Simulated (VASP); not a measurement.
# Atomic motion in the optical modes of CeO₂

Cerianite (CeO₂), cubic, space group Fm3̄m (No. 225). Drawn are two of the zone-centre modes. The arrows give direction and relative size of each atom's displacement. Modes computed with PBEsol+U in VASP (10 × 10 × 10 k-points), at the computed lattice constants.

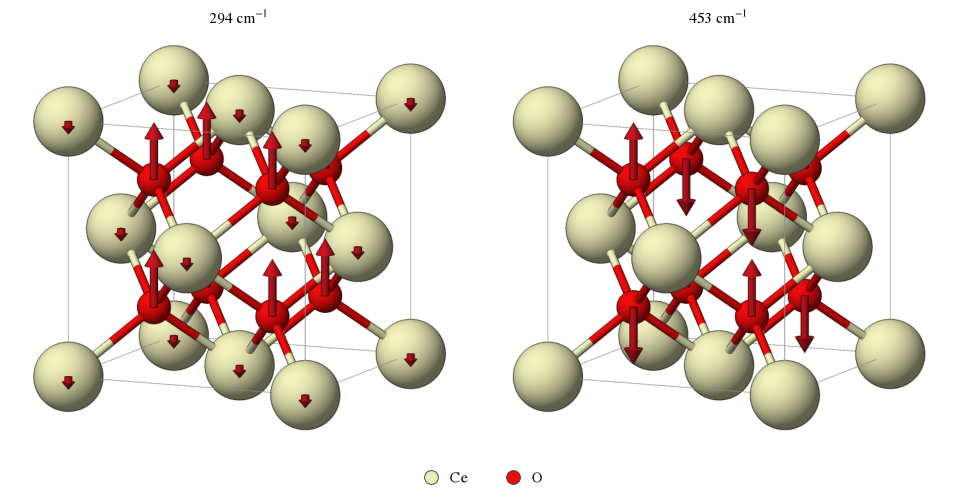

- The mode at 294 cm⁻¹ is threefold, so the motion can also point elsewhere; in it O has 81 % of the kinetic energy.
- The mode at 453 cm⁻¹ is threefold, so the motion can also point elsewhere; in it the Ce atom stays at rest and the O atoms move.

The run is spin-polarised.

Run time: 7.2 min on 4 MPI ranks of AMD EPYC 7R43 (Zen 3), shared host (VASP, finite displacements, PBEsol+U, spin-polarised, CeO2, 3 atoms, k-mesh 10×10×10, cutoff 520 eV).
